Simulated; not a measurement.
# C₃H₄N₂: reading failed and doubtful runs

Aim: try 3 inputs for C₃H₄N₂ as typed, read how each ends, and find what has to change.

Method: the settings change from run to run; program: unnamed code, Gaussian basis.

## Step 1: The molecule

An earlier PBE0-D4 in a triple-zeta def2 set relaxation fixed the geometry.

SMILES `C=C(N)C#N`, 9 atoms, charge 0, spin multiplicity 1.

Atoms are counted from 1 here; the program's logs count them from 0.

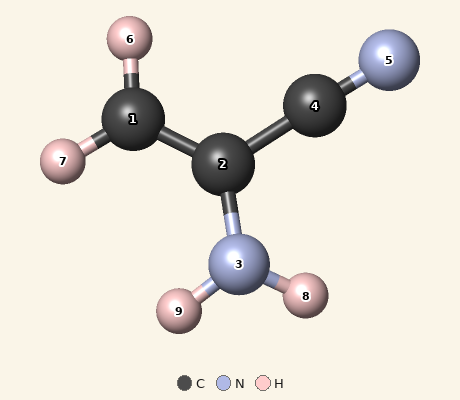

The structure; carbon dark grey, nitrogen light blue, hydrogen pink; atoms are numbered from 1 in the order of the file.

## Step 2: Input 1

Input file in.yaml:

```yaml
crystal:
  periodic: [false, false, false]
  atoms:
    - {symbol: C, position_ang: [0.418747, 0.622513, -0.214720]}
    - {symbol: C, position_ang: [-0.022186, -0.025969, -0.054335]}
    - {symbol: N, position_ang: [0.205182, -0.694099, 0.367647]}
    - {symbol: C, position_ang: [-0.723740, -0.107814, -0.474390]}
    - {symbol: N, position_ang: [-1.373502, -0.164114, -0.903745]}
    - {symbol: H, position_ang: [0.284341, 1.286443, -0.534212]}
    - {symbol: H, position_ang: [1.000293, 0.843904, 0.197598]}
    - {symbol: H, position_ang: [-0.267339, -1.141781, 0.600186]}
    - {symbol: H, position_ang: [0.637227, -0.716551, 0.969946]}
basis:
  gaussian: {orbitals: aug-cc-pVDZ}
hamiltonian: {xc: {name: BHLYP}}
```

Started as:

```sh
$ dft run in.yaml --threads 2 --pin off --events-out ev --progress --plain --max-ram 4352MiB
```

The log of the run:

```text
Functional definition: BHLYP
  name "BHLYP"
  cite "Becke, J. Chem. Phys. 98, 1372 (1993) doi:10.1063/1.464304"
  cite "Becke, Phys. Rev. A 38, 3098 (1988) doi:10.1103/PhysRevA.38.3098"
  cite "Lee, Yang & Parr, Phys. Rev. B 37, 785 (1988) doi:10.1103/PhysRevB.37.785"
  parameter a = 0.5
  exchange = (1 - a)*b88_x + a*exact_x
  correlation = lyp_c
1537 factors; their error is unknown
mean field evaluation 1: about -5991.1297 eV, gradient 1.5e2 eV
mean field evaluation 2: about -5882.3841 eV, gradient 2.3e2 eV
mean field evaluation 4: about -6026.1535 eV, gradient 1.4e1 eV
mean field evaluation 8: about -6026.5169 eV, gradient 7.4e-1 eV
mean field evaluation 16: about -6026.5738 eV, gradient 1.8e-3 eV
a density is far from that of the atoms, so the factors are made again for it
1585 factors; integrals over basis functions are off by at most 7.9e-5 eV
mean field -6026.57405179 eV, -221.4725114446 hartree, gradient 2.1e-5 eV, S^2 0.000000; 0 other end points of the search recorded, 0 dependent functions left out
reference -6026.57428435 eV, -221.4725199912 hartree; 18, 18 occupied and 133, 133 virtual orbitals, 1585 factors
Total energy: -6026.57428435 eV, -221.4725199912 hartree
```

It took 6.5 s on 2 threads of Arm Neoverse V2, shared host; peak memory 0.44 GiB.

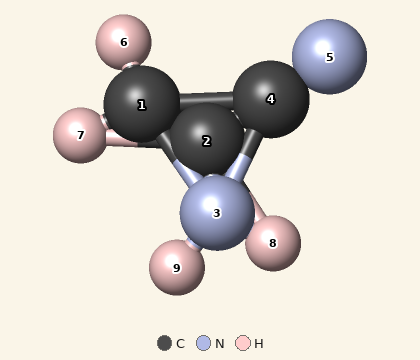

The geometry of this input.

**Diagnosis.** It ended without an error, which proves nothing about the input. The geometry is squeezed well below its size. The shortest distance is 0.69 Å (N3–H8), against 1.01 Å in the relaxed molecule. Its coordinates are also moved off the relaxed structure. Its energy is no property of the relaxed molecule. Cure: use the relaxed coordinates.

## Step 3: Input 2

Input file in.yaml:

```yaml
crystal:
  periodic: [false, false, false]
  atoms:
    - {symbol: C, position_ang: [0.707689, 1.086864, -0.244584]}
    - {symbol: C, position_ang: [-0.023189, -0.021399, -0.080194]}
    - {symbol: N, position_ang: [0.320532, -1.131281, 0.671044]}
    - {symbol: C, position_ang: [-1.269557, -0.148259, -0.781036]}
    - {symbol: N, position_ang: [-2.280636, -0.263748, -1.318531]}
    - {symbol: H, position_ang: [0.376352, 1.863718, -0.916504]}
    - {symbol: H, position_ang: [1.648931, 1.219054, 0.274597]}
    - {symbol: H, position_ang: [-0.448215, -1.669121, 1.036080]}
    - {symbol: H, position_ang: [1.056494, -0.982128, 1.342029]}
basis:
  gaussian: {orbitals: "6-31++G**"}
hamiltonian: {xc: {name: HF}}
correlation: {active_space: {window: {electrons: 6, orbitals: 2}}}
output: {forces: true}
```

The command is unchanged.

The log of the run:

```text
Functional definition: HF
  name "HF"
  cite "Fock, Z. Phys. 61, 126 (1930) doi:10.1007/BF01340294"
  parent pbe
  exchange = exact_x
  correlation = 0
1085 factors; integrals over basis functions are off by at most 1.1e-3 eV
mean field evaluation 1: about -6113.2990 eV, gradient 4.0e1 eV
mean field evaluation 2: about -6113.4366 eV, gradient 4.0e1 eV
mean field evaluation 4: about -6117.3253 eV, gradient 6.5e0 eV
mean field evaluation 8: about -6117.4495 eV, gradient 4.2e-1 eV
mean field -6117.45040191 eV, -224.8121557133 hartree, gradient 1.2e-6 eV, S^2 0.000000; 0 other end points of the search recorded, 0 dependent functions left out
reference -6117.45040191 eV, -224.8121557133 hartree; 18, 18 occupied and 101, 101 virtual orbitals, 1085 factors
Error: 6 electrons in 2 orbitals form no window around the highest filled level of the reference
```

Run time: 1 s. Hardware: 2 threads of Arm Neoverse V2, shared host; peak memory 0.44 GiB.

**Diagnosis.** It ended in an error. The active space doesn't fit the electrons. Fix: choose a window whose electrons and orbitals fit the reference.

## Step 4: Input 3

Input file in.yaml:

```yaml
crystal:
  periodic: [false, false, false]
  atoms:
    - {symbol: C, position_ang: [0.707689, 1.086864, -0.244584]}
    - {symbol: C, position_ang: [-0.023189, -0.021399, -0.080194]}
    - {symbol: N, position_ang: [0.320532, -1.131281, 0.671044]}
    - {symbol: C, position_ang: [-1.269557, -0.148259, -0.781036]}
    - {symbol: N, position_ang: [-2.280636, -0.263748, -1.318531]}
    - {symbol: H, position_ang: [0.376352, 1.863718, -0.916504]}
    - {symbol: H, position_ang: [1.648931, 1.219054, 0.274597]}
    - {symbol: H, position_ang: [-0.448215, -1.669121, 1.036080]}
    - {symbol: H, position_ang: [1.056494, -0.982128, 1.342029]}
basis:
  gaussian: {orbitals: cc-pVTZ-rifit}
total_charge: -1
magnetization: {spin_polarized: true, initial_magnetization: 1}
hamiltonian: {xc: {name: PBEsol}}
accuracy: high
scf: {lower_state_search: full}
```

The command is unchanged.

The log of the run:

```text
Functional definition: PBEsol
  name "PBEsol"
  cite "Perdew et al., Phys. Rev. Lett. 100, 136406 (2008) doi:10.1103/PhysRevLett.100.136406"
  cite "Perdew, Burke & Ernzerhof, Phys. Rev. Lett. 77, 3865 (1996) doi:10.1103/PhysRevLett.77.3865"
  parent pbesol
  exchange = pbesol_x
  correlation = pbesol_c
Error: with its integrals the run needs 12.24 GiB of memory, and 4.25 GiB are given
refused for memory
```

Run time: 0.45 s. Hardware: 2 threads of Arm Neoverse V2, shared host; peak memory 0.44 GiB.

What is wrong: The program refused the input. The set cc-pVTZ-rifit is made for fitting, not for orbitals. It also asks for charge -1 and multiplicity 2, another species or state than the molecule above. The message speaks of memory, but more memory would only let a meaningless calculation run. Fix: name an orbital basis such as cc-pVTZ, and keep the fitting set for the fitting key, and set charge and spin to those of the species named.

## Step 5: How the tries ended

```
input                 level                ended                                                        cause    time
    1     BHLYP/aug-cc-pVDZ            converged                 the geometry is squeezed well below its size   6.5 s
    2          HF/6-31++G**  stopped by an error                   the active space doesn't fit the electrons     1 s
    3  PBEsol/cc-pVTZ-rifit              refused  the set cc-pVTZ-rifit is made for fitting, not for orbitals  0.45 s
```

1 converged, 1 stopped by an error, 1 refused. A refusal costs next to no computing time. The dangerous case is the input that converges on a wrong geometry, charge, spin, basis or grid: often only a look at the input shows it.
